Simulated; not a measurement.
# Collinear magnetic orders of CuH4Cl2O2 (Eriochalcite), part 2 of 4

Aim: find out whether CuH4Cl2O2 (Eriochalcite) carries moments, and which collinear order costs least.

Plane-wave spin-polarised DFT; first run at PBEsol with U = 6 eV on Cu d; each input names its own settings.

So far, largest site moment (μB): step 2 (start 1: ferro ++) 0.636.

### Step 3. Run 2 (antiferro q=(0,1/2,0) +−+−)

Level of this step: PBEsol with U = 6 eV on Cu d; plane-wave spin-polarised DFT, collinear, default PAW files, self-consistent single point.

Wavevectors q are in fractions of the reciprocal vectors of the first cell as typed.

Opposed moments come next; the k mesh has the same density, so that energies compare.

The shells start from the occupation matrices of the lowest run so far, in the hope that the orders share one orbital state.

This order needs a doubled cell of 36 atoms.

Contents of input.yaml:

```yaml
crystal:
  lattice:
    - [8.056, 0.0, 0.0]
    - [0.0, 7.456, 0.0]
    - [0.0, 0.0, 7.395]
  atoms:
    - { symbol: Cu, position: [0.0, 0.0, 0.0], spin: 1.0 }
    - { symbol: Cu, position: [0.0, 0.5, 0.0], spin: -1.0 }
    - { symbol: Cu, position: [0.5, 0.0, 0.5], spin: 1.0 }
    - { symbol: Cu, position: [0.5, 0.5, 0.5], spin: -1.0 }
    - { symbol: H, position: [0.3065, 0.06475, 0.0822] }
    - { symbol: H, position: [0.3065, 0.56475, 0.0822] }
    - { symbol: H, position: [0.1935, 0.06475, 0.4178] }
    - { symbol: H, position: [0.1935, 0.56475, 0.4178] }
    - { symbol: H, position: [0.1935, 0.43525, 0.5822] }
    - { symbol: H, position: [0.1935, 0.93525, 0.5822] }
    - { symbol: H, position: [0.3065, 0.43525, 0.9178] }
    - { symbol: H, position: [0.3065, 0.93525, 0.9178] }
    - { symbol: H, position: [0.6935, 0.43525, 0.9178] }
    - { symbol: H, position: [0.6935, 0.93525, 0.9178] }
    - { symbol: H, position: [0.8065, 0.43525, 0.5822] }
    - { symbol: H, position: [0.8065, 0.93525, 0.5822] }
    - { symbol: H, position: [0.8065, 0.06475, 0.4178] }
    - { symbol: H, position: [0.8065, 0.56475, 0.4178] }
    - { symbol: H, position: [0.6935, 0.06475, 0.0822] }
    - { symbol: H, position: [0.6935, 0.56475, 0.0822] }
    - { symbol: Cl, position: [0.0, 0.1902, 0.2402] }
    - { symbol: Cl, position: [0.0, 0.6902, 0.2402] }
    - { symbol: Cl, position: [0.5, 0.1902, 0.2598] }
    - { symbol: Cl, position: [0.5, 0.6902, 0.2598] }
    - { symbol: Cl, position: [0.5, 0.3098, 0.7402] }
    - { symbol: Cl, position: [0.5, 0.8098, 0.7402] }
    - { symbol: Cl, position: [0.0, 0.3098, 0.7598] }
    - { symbol: Cl, position: [0.0, 0.8098, 0.7598] }
    - { symbol: O, position: [0.239, 0.0, 0.0] }
    - { symbol: O, position: [0.239, 0.5, 0.0] }
    - { symbol: O, position: [0.261, 0.0, 0.5] }
    - { symbol: O, position: [0.261, 0.5, 0.5] }
    - { symbol: O, position: [0.761, 0.0, 0.0] }
    - { symbol: O, position: [0.761, 0.5, 0.0] }
    - { symbol: O, position: [0.739, 0.0, 0.5] }
    - { symbol: O, position: [0.739, 0.5, 0.5] }
magnetization:
  spin_polarized: true
kpoints:
  mp_grid: { grid: [4, 4, 4] }
hamiltonian:
  xc: pbesol
  hubbard:
    occupation_matrices:
      a0_more:
        matrix:
          - [0.9964, 0.0, 0.0, 0.0028, 0.0]
          - [0.0, 0.9972, 0.0, 0.0, 0.0003]
          - [0.0, 0.0, 0.9942, 0.0017, 0.0]
          - [0.0028, 0.0, 0.0017, 0.9924, 0.0]
          - [0.0, 0.0003, 0.0, 0.0, 0.9973]
      a0_less:
        matrix:
          - [0.8238, 0.0, 0.1312, 0.2351, 0.0]
          - [0.0, 0.9974, 0.0, 0.0, 0.0005]
          - [0.1312, 0.0, 0.8937, -0.1746, 0.0]
          - [0.2351, 0.0, -0.1746, 0.6795, 0.0]
          - [0.0, 0.0005, 0.0, 0.0, 0.9975]
      a1_more:
        matrix:
          - [0.9964, 0.0, 0.0, 0.0028, 0.0]
          - [0.0, 0.9972, 0.0, 0.0, -0.0003]
          - [0.0, 0.0, 0.9942, -0.0017, 0.0]
          - [0.0028, 0.0, -0.0017, 0.9924, 0.0]
          - [0.0, -0.0003, 0.0, 0.0, 0.9973]
      a1_less:
        matrix:
          - [0.8238, 0.0, -0.1312, 0.2351, 0.0]
          - [0.0, 0.9974, 0.0, 0.0, -0.0005]
          - [-0.1312, 0.0, 0.8937, 0.1746, 0.0]
          - [0.2351, 0.0, 0.1746, 0.6795, 0.0]
          - [0.0, -0.0005, 0.0, 0.0, 0.9975]
    sites:
      - { site: 0, l: d, u_eff: 6.0, starting_ns: [{ spin: up, occupation_matrix: a0_more }, { spin: down, occupation_matrix: a0_less }] }
      - { site: 1, l: d, u_eff: 6.0, starting_ns: [{ spin: up, occupation_matrix: a0_less }, { spin: down, occupation_matrix: a0_more }] }
      - { site: 2, l: d, u_eff: 6.0, starting_ns: [{ spin: up, occupation_matrix: a1_more }, { spin: down, occupation_matrix: a1_less }] }
      - { site: 3, l: d, u_eff: 6.0, starting_ns: [{ spin: up, occupation_matrix: a1_less }, { spin: down, occupation_matrix: a1_more }] }
    projectors: ortho-atomic
scf:
  occupations: { method: fermi_dirac, width: 0.05 }
  lower_state_search: "off"
checkpoint:
  write: ground.run
  compress: false
  write_wavefunctions: false
  write_every: 100000
```

On the command line:

```sh
dft run input.yaml --threads 32 --pin off --max-ram 92160MiB --backend cuda --events-out ev --progress --plain --runs-dir out --max-vram 78GiB
```

Numbers of over 12 decimals in the logs are rounded to 6 here.

The log of the run:

```text
[...]
Crystal: 36 atoms, lattice volume = 444.185 Å³
Basis set: ecut = 420 eV, 8715 PW (Γ)
Bands: 136, of which v1, the nominal top of the filled ones, is band 98 counted from 1 (97 counted from 0)
Symmetry: 8 space group operations
[...]
k-points: 27 of 64
[...]
Starting moments: Σ|m| = 4 μB on 4 of 36 sites
Starting magnetic order: antiferromagnet; a translation exchanges its spin sublattices: spin-degenerate at every k-point
[...]
the translation (0, 0.5, 0) carries every atom to within crystal.symmetry.tolerance of an atom of its element with the starting moment reversed, but both spin channels are solved: the dense algebra is the device's
SCF iter   1: F=—  HF=-39605.246982 eV  |F-HF|=—  |Δ(HF+E_count)|=         —  Δρ=8.75e-2 (↑8.75e-2 ↓8.75e-2)  dr2=1.02e2  dr2_m=8.33e0  M=0.000 μB ∫|m|=0.477 μB  β_m=0.30  ethr=3.10e-3  ⟨swp⟩=6.2  Hψ=33110  notcnv=0  defer=513
[...]
SCF iter   2: F=—  HF=-39588.041928 eV  |F-HF|=—  |Δ(HF+E_count)|=    1.72e1  Δρ=2.81e-2 (↑2.81e-2 ↓2.81e-2)  dr2=1.71e1  dr2_m=7.82e-1  M=0.000 μB ∫|m|=3.808 μB  β_m=0.30  ethr=3.10e-3  ⟨swp⟩=3.1  Hψ=15404  notcnv=0  defer=1652
[...]
spin=Collinear: Resta preconditioning applied to the charge; magnetization (m = ρ↑ − ρ↓) channel mixes plain (no charge-response kernel on spin).
SCF iter   3: F=—  HF=-39584.917799 eV  |F-HF|=—  |Δ(HF+E_count)|=    3.12e0  Δρ=1.78e-2 (↑1.78e-2 ↓1.78e-2)  dr2=6.33e0  dr2_m=3.12e-1  M=-0.000 μB ∫|m|=3.955 μB  β_m=0.30  ethr=3.10e-3  ⟨swp⟩=2.3  Hψ=12054  notcnv=0  defer=1642
[...]
SCF iter   6: F=—  HF=-39584.674842 eV  |F-HF|=—  |Δ(HF+E_count)|=   1.21e-1  Δρ=2.03e-3 (↑2.03e-3 ↓2.03e-3)  dr2=7.92e-2  dr2_m=1.47e-4  M=-0.000 μB ∫|m|=4.225 μB  β_m=0.30  ethr=2.86e-4  ⟨swp⟩=2.7  Hψ=6962  notcnv=0  defer=1626
[...]
SCF iter  11: F=—  HF=-39584.785218 eV  |F-HF|=—  |Δ(HF+E_count)|=   2.69e-5  Δρ=3.59e-5 (↑3.59e-5 ↓3.21e-5)  dr2=8.08e-6  dr2_m=2.10e-6  M=-0.000 μB ∫|m|=4.237 μB  β_m=0.67  ethr=4.57e-7  ⟨swp⟩=2.0  Hψ=10966  notcnv=0  defer=1614
[...]
SCF iter  14: F=—  HF=-39584.784845 eV  |F-HF|=—  |Δ(HF+E_count)|=   1.24e-6  Δρ=2.52e-5 (↑2.52e-5 ↓9.70e-6)  dr2=3.33e-6  dr2_m=3.09e-7  M=0.000 μB ∫|m|=4.237 μB  β_m=0.71  ethr=5.09e-10  ⟨swp⟩=3.0  Hψ=12331  notcnv=0  defer=1614
[...]
SCF iter  16: F=-39584.784845 eV  HF=-39584.784845 eV  |F-HF|=8.98e-9  |Δ(HF+E_count)|=   1.81e-7  Δρ=1.42e-6 (↑1.11e-6 ↓1.42e-6)  dr2=1.86e-8  dr2_m=2.08e-9  M=0.000 μB ∫|m|=4.237 μB  ethr=5.10e-11  ⟨swp⟩=3.3  Hψ=16765  notcnv=0
SCF 1 converged in 16 iterations: F = -39584.784845 eV  dr2 = 1.86e-8
[...]
SCF converged after 16 iterations
Magnetization: 0.0000 μB (98.0000 up, 98.0000 down)
Absolute magnetization: 4.1820 μB (∫|ρ↑−ρ↓|, with the PAW one-centre terms)
[...]
Per-site moments (μB) at R_I (Å): [(0.634640, 0.794221), (-0.634638, 0.794221), (0.634640, 0.794221), (-0.634638, 0.794221), (0.00131113, 0.390956), (-0.00131099, 0.390956), (0.00131113, 0.390956), (-0.00131099, 0.390956), (-0.00131099, 0.390956), (0.00131113, 0.390956), (-0.00131099, 0.390956), (0.00131113, 0.390956), (-0.00131099, 0.390956), (0.00131113, 0.390956), (-0.00131099, 0.3909564530 [...]
Free energy (F): -39584.784845 eV
[...]
Internal energy: -39584.784845 eV  (E = F + TS)
E sigma→0 (E₀):  -39584.784845 eV
Entropy (-TS):   -0.000000 eV (-0.000 meV/atom)
Fermi energy:    2.418433 eV
[...]
--- Specified on-site occupations, and those of the state reported ---
  electrons in the specified blocks: 37.4776 specified, 37.4819 found
  site 1 (l=d) ↑: largest change of an orbital's occupation 0.0011; electrons 4.3919 specified, 4.3932 found; spectral distance 0.0008
[...]
site 2 (l=d) ↓: largest change of an orbital's occupation 0.0011; electrons 4.3919 specified, 4.3932 found; spectral distance 0.0008
[...]
Occupation matrices written to <dir>
```

The job ended after 3.3 s (1 × NVIDIA GB200 with 32 threads of Arm Neoverse V2, shared host; peak memory 1.5 GiB; 43 s of CPU time).

Site moment by element, in μB:

```
element  atoms   mean  spread (r.m.s.)   least  largest
     Cu      4  0.000            0.635  -0.635    0.635
      H     16  0.000            0.001  -0.001    0.001
     Cl      8  0.000            0.085  -0.085    0.085
      O      8  0.000            0.023  -0.023    0.023
```

The atoms farthest from the mean of their element:

```
atom       x, y, z (Å)  site moment (μB)
 Cu1  0.00, 0.00, 0.00             0.635
 Cu2  0.00, 3.73, 0.00            -0.635
 Cu3  4.03, 0.00, 3.70             0.635
 Cu4  4.03, 3.73, 3.70            -0.635
Cl21  0.00, 1.42, 1.78             0.085
Cl22  0.00, 5.15, 1.78            -0.085
Cl23  4.03, 1.42, 1.92             0.085
Cl24  4.03, 5.15, 1.92            -0.085
```

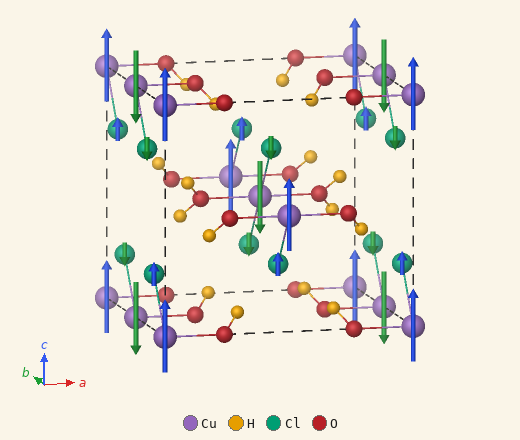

Site moment as arrows, the longest 0.635 μB. Up and down stand for the sign. Arrows give size and sign along the axis of quantisation, drawn up and down the page. Each arrow also spans its atom, so small moments look longer than they are. The two directions have two colours. Some periodic images of atoms are drawn too.

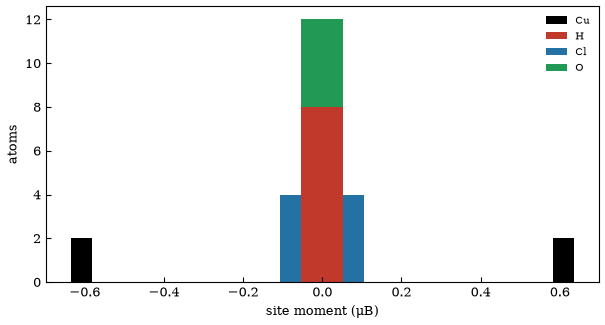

Site moment as a stacked histogram.

The run ends antiferromagnetic, with moments up to 0.635 μB, 0.135 meV an atom below the first run in free energy.

### Step 4. Start 3: antiferro +−

A self-consistent run from these starting moments shows which magnetic state they lead to.

To compare like with like, the orbital state of the lowest run so far is carried over.

Contents of input.yaml:

```yaml
crystal:
  lattice:
    - [8.056, 0.0, 0.0]
    - [0.0, 3.728, 0.0]
    - [0.0, 0.0, 7.395]
  atoms:
    - { symbol: Cu, position: [0.0, 0.0, 0.0], spin: 1.0 }
    - { symbol: Cu, position: [0.5, 0.0, 0.5], spin: -1.0 }
    - { symbol: H, position: [0.3065, 0.1295, 0.0822] }
    - { symbol: H, position: [0.1935, 0.1295, 0.4178] }
    - { symbol: H, position: [0.1935, 0.8705, 0.5822] }
    - { symbol: H, position: [0.3065, 0.8705, 0.9178] }
    - { symbol: H, position: [0.6935, 0.8705, 0.9178] }
    - { symbol: H, position: [0.8065, 0.8705, 0.5822] }
    - { symbol: H, position: [0.8065, 0.1295, 0.4178] }
    - { symbol: H, position: [0.6935, 0.1295, 0.0822] }
    - { symbol: Cl, position: [0.0, 0.3804, 0.2402] }
    - { symbol: Cl, position: [0.5, 0.3804, 0.2598] }
    - { symbol: Cl, position: [0.5, 0.6196, 0.7402] }
    - { symbol: Cl, position: [0.0, 0.6196, 0.7598] }
    - { symbol: O, position: [0.239, 0.0, 0.0] }
    - { symbol: O, position: [0.261, 0.0, 0.5] }
    - { symbol: O, position: [0.761, 0.0, 0.0] }
    - { symbol: O, position: [0.739, 0.0, 0.5] }
magnetization:
  spin_polarized: true
kpoints:
  mp_grid: { grid: [4, 8, 4] }
hamiltonian:
  xc: pbesol
  hubbard:
    occupation_matrices:
      a0_more:
        matrix:
          - [0.9964, 0.0, 0.0, 0.0028, 0.0]
          - [0.0, 0.9972, 0.0, 0.0, 0.0003]
          - [0.0, 0.0, 0.9941, 0.0017, 0.0]
          - [0.0028, 0.0, 0.0017, 0.9923, 0.0]
          - [0.0, 0.0003, 0.0, 0.0, 0.9972]
      a0_less:
        matrix:
          - [0.8246, 0.0, 0.131, 0.2346, 0.0]
          - [0.0, 0.9974, 0.0, 0.0, 0.0005]
          - [0.131, 0.0, 0.8938, -0.1747, 0.0]
          - [0.2346, 0.0, -0.1747, 0.6796, 0.0]
          - [0.0, 0.0005, 0.0, 0.0, 0.9975]
      a1_more:
        matrix:
          - [0.9964, 0.0, 0.0, 0.0028, 0.0]
          - [0.0, 0.9972, 0.0, 0.0, -0.0003]
          - [0.0, 0.0, 0.9941, -0.0017, 0.0]
          - [0.0028, 0.0, -0.0017, 0.9923, 0.0]
          - [0.0, -0.0003, 0.0, 0.0, 0.9972]
      a1_less:
        matrix:
          - [0.8246, 0.0, -0.131, 0.2346, 0.0]
          - [0.0, 0.9974, 0.0, 0.0, -0.0005]
          - [-0.131, 0.0, 0.8938, 0.1747, 0.0]
          - [0.2346, 0.0, 0.1747, 0.6796, 0.0]
          - [0.0, -0.0005, 0.0, 0.0, 0.9975]
    sites:
      - { site: 0, l: d, u_eff: 6.0, starting_ns: [{ spin: up, occupation_matrix: a0_more }, { spin: down, occupation_matrix: a0_less }] }
      - { site: 1, l: d, u_eff: 6.0, starting_ns: [{ spin: up, occupation_matrix: a1_less }, { spin: down, occupation_matrix: a1_more }] }
    projectors: ortho-atomic
scf:
  occupations: { method: fermi_dirac, width: 0.05 }
  lower_state_search: "off"
checkpoint:
  write: ground.run
  compress: false
  write_wavefunctions: false
  write_every: 100000
```

The log of the run:

```text
[...]
GPU FFT provider: cuFFT
GPU libraries: cuBLAS 13.8.1, cuFFT 12.4.0, cuSOLVER 12.3.2
[...]
Crystal: 18 atoms, lattice volume = 222.092 Å³
Basis set: ecut = 420 eV, 4331 PW (Γ)
Bands: 68, of which v1, the nominal top of the filled ones, is band 49 counted from 1 (48 counted from 0)
Symmetry: 4 space group operations
[...]
k-points: 54 of 128
[...]
Free energy (F): -19792.388676 eV
[...]
Internal energy: -19792.388676 eV  (E = F + TS)
E sigma→0 (E₀):  -19792.388676 eV
Entropy (-TS):   -0.000000 eV (-0.000 meV/atom)
Fermi energy:    2.429792 eV
[...]
--- Specified on-site occupations, and those of the state reported ---
  electrons in the specified blocks: 18.7402 specified, 18.7385 found
[...]
Occupation matrices written to <dir>
[key lines of the parts left out:]
SCF converged after 16 iterations
Magnetization: 0.0000 μB (49.0000 up, 49.0000 down)
```

Elapsed: 2.1 s, on 1 × NVIDIA GB200 with 32 threads; peak memory 1.2 GiB; 7.5 s of CPU time.

Site moment by atom:

```
atom  site moment (μB)
 Cu1             0.636
 Cu2            -0.636
  H3             0.001
  H4            -0.001
  H5            -0.001
  H6             0.001
  H7             0.001
  H8            -0.001
  H9            -0.001
 H10             0.001
Cl11             0.078
Cl12            -0.078
Cl13            -0.078
Cl14             0.078
 O15             0.022
 O16            -0.022
 O17             0.022
 O18            -0.022
```

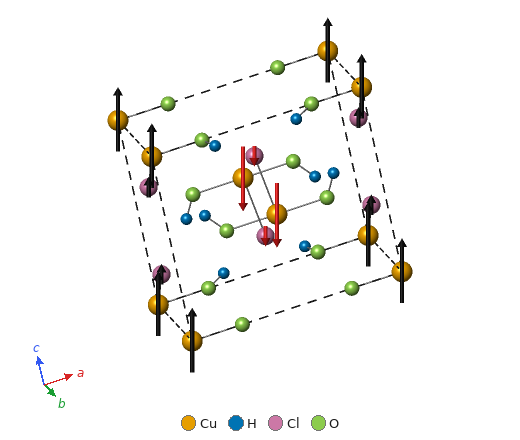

Site moment as arrows, the longest 0.636 μB. Up and down stand for the sign. Arrows give size and sign along the axis of quantisation, drawn up and down the page. Each arrow also spans its atom, so small moments look longer than they are. The two directions have two colours. Some periodic images of atoms are drawn too.

The run ends antiferromagnetic, with moments up to 0.636 μB, 0.0728 meV an atom above the first run in free energy.

### Step 5. Start 4: antiferro q=(0,0,1/2) +−+−

To compare like with like, the orbital state of the lowest run so far is carried over.

The cell is doubled to 36 atoms to hold this order.

Contents of input.yaml:

```yaml
crystal:
  lattice:
    - [8.056, 0.0, 0.0]
    - [0.0, 3.728, 0.0]
    - [0.0, 0.0, 14.79]
  atoms:
    - { symbol: Cu, position: [0.0, 0.0, 0.0], spin: 1.0 }
    - { symbol: Cu, position: [0.0, 0.0, 0.5], spin: -1.0 }
    - { symbol: Cu, position: [0.5, 0.0, 0.25], spin: 1.0 }
    - { symbol: Cu, position: [0.5, 0.0, 0.75], spin: -1.0 }
    - { symbol: H, position: [0.3065, 0.1295, 0.0411] }
    - { symbol: H, position: [0.3065, 0.1295, 0.5411] }
    - { symbol: H, position: [0.1935, 0.1295, 0.2089] }
    - { symbol: H, position: [0.1935, 0.1295, 0.7089] }
    - { symbol: H, position: [0.1935, 0.8705, 0.2911] }
    - { symbol: H, position: [0.1935, 0.8705, 0.7911] }
    - { symbol: H, position: [0.3065, 0.8705, 0.4589] }
    - { symbol: H, position: [0.3065, 0.8705, 0.9589] }
    - { symbol: H, position: [0.6935, 0.8705, 0.4589] }
    - { symbol: H, position: [0.6935, 0.8705, 0.9589] }
    - { symbol: H, position: [0.8065, 0.8705, 0.2911] }
    - { symbol: H, position: [0.8065, 0.8705, 0.7911] }
    - { symbol: H, position: [0.8065, 0.1295, 0.2089] }
    - { symbol: H, position: [0.8065, 0.1295, 0.7089] }
    - { symbol: H, position: [0.6935, 0.1295, 0.0411] }
    - { symbol: H, position: [0.6935, 0.1295, 0.5411] }
    - { symbol: Cl, position: [0.0, 0.3804, 0.1201] }
    - { symbol: Cl, position: [0.0, 0.3804, 0.6201] }
    - { symbol: Cl, position: [0.5, 0.3804, 0.1299] }
    - { symbol: Cl, position: [0.5, 0.3804, 0.6299] }
    - { symbol: Cl, position: [0.5, 0.6196, 0.3701] }
    - { symbol: Cl, position: [0.5, 0.6196, 0.8701] }
    - { symbol: Cl, position: [0.0, 0.6196, 0.3799] }
    - { symbol: Cl, position: [0.0, 0.6196, 0.8799] }
    - { symbol: O, position: [0.239, 0.0, 0.0] }
    - { symbol: O, position: [0.239, 0.0, 0.5] }
    - { symbol: O, position: [0.261, 0.0, 0.25] }
    - { symbol: O, position: [0.261, 0.0, 0.75] }
    - { symbol: O, position: [0.761, 0.0, 0.0] }
    - { symbol: O, position: [0.761, 0.0, 0.5] }
    - { symbol: O, position: [0.739, 0.0, 0.25] }
    - { symbol: O, position: [0.739, 0.0, 0.75] }
magnetization:
  spin_polarized: true
kpoints:
  mp_grid: { grid: [4, 8, 2] }
hamiltonian:
  xc: pbesol
  hubbard:
    occupation_matrices:
      a0_more:
        matrix:
          - [0.9964, 0.0, 0.0, 0.0028, 0.0]
          - [0.0, 0.9972, 0.0, 0.0, 0.0003]
          - [0.0, 0.0, 0.9941, 0.0017, 0.0]
          - [0.0028, 0.0, 0.0017, 0.9923, 0.0]
          - [0.0, 0.0003, 0.0, 0.0, 0.9972]
      a0_less:
        matrix:
          - [0.8246, 0.0, 0.131, 0.2346, 0.0]
          - [0.0, 0.9974, 0.0, 0.0, 0.0005]
          - [0.131, 0.0, 0.8938, -0.1747, 0.0]
          - [0.2346, 0.0, -0.1747, 0.6796, 0.0]
          - [0.0, 0.0005, 0.0, 0.0, 0.9975]
      a1_more:
        matrix:
          - [0.9964, 0.0, 0.0, 0.0028, 0.0]
          - [0.0, 0.9972, 0.0, 0.0, -0.0003]
          - [0.0, 0.0, 0.9941, -0.0017, 0.0]
          - [0.0028, 0.0, -0.0017, 0.9923, 0.0]
          - [0.0, -0.0003, 0.0, 0.0, 0.9972]
      a1_less:
        matrix:
          - [0.8246, 0.0, -0.131, 0.2346, 0.0]
          - [0.0, 0.9974, 0.0, 0.0, -0.0005]
          - [-0.131, 0.0, 0.8938, 0.1747, 0.0]
          - [0.2346, 0.0, 0.1747, 0.6796, 0.0]
          - [0.0, -0.0005, 0.0, 0.0, 0.9975]
    sites:
      - { site: 0, l: d, u_eff: 6.0, starting_ns: [{ spin: up, occupation_matrix: a0_more }, { spin: down, occupation_matrix: a0_less }] }
      - { site: 1, l: d, u_eff: 6.0, starting_ns: [{ spin: up, occupation_matrix: a0_less }, { spin: down, occupation_matrix: a0_more }] }
      - { site: 2, l: d, u_eff: 6.0, starting_ns: [{ spin: up, occupation_matrix: a1_more }, { spin: down, occupation_matrix: a1_less }] }
      - { site: 3, l: d, u_eff: 6.0, starting_ns: [{ spin: up, occupation_matrix: a1_less }, { spin: down, occupation_matrix: a1_more }] }
    projectors: ortho-atomic
scf:
  occupations: { method: fermi_dirac, width: 0.05 }
  lower_state_search: "off"
checkpoint:
  write: ground.run
  compress: false
  write_wavefunctions: false
  write_every: 100000
```

The log of the run:

```text
[...]
Crystal: 36 atoms, lattice volume = 444.185 Å³
Basis set: ecut = 420 eV, 8675 PW (Γ)
Bands: 136, of which v1, the nominal top of the filled ones, is band 98 counted from 1 (97 counted from 0)
Symmetry: 4 space group operations
[...]
k-points: 30 of 64 (time reversal used)
[...]
Free energy (F): -39584.783885 eV
[...]
Internal energy: -39584.783885 eV  (E = F + TS)
E sigma→0 (E₀):  -39584.783885 eV
Entropy (-TS):   -0.000000 eV (-0.000 meV/atom)
Fermi energy:    2.438530 eV
[...]
--- Specified on-site occupations, and those of the state reported ---
  electrons in the specified blocks: 37.4804 specified, 37.4815 found
[...]
Occupation matrices written to <dir>
[key lines of the parts left out:]
SCF converged after 16 iterations
Magnetization: -0.0000 μB (98.0000 up, 98.0000 down)
```

The job ended after 5.9 s (1 × NVIDIA GB200 with 32 threads; peak memory 1.5 GiB; 36 s of CPU time).

The run ends antiferromagnetic, with moments up to 0.635 μB, 0.109 meV an atom below the first run in free energy.

[end of part 2 of 4]

[Logs and program files are shortened in this print: banners, set-up blocks, solver, clock and traceback lines can be left out without a mark of their own.]

[Logs are printed without paths, hosts, clocks, repeated set-up lines and the standing remarks that a program may print on its own settings, such as how far it seeks lower states.]

[Hosts, paths, dates, database ids (printed as entryN), source tags and the programs' standing remarks are cut or masked in the printed files.]

[Where a cell is said to come from a database of computed structures, the database is the Materials Project.]
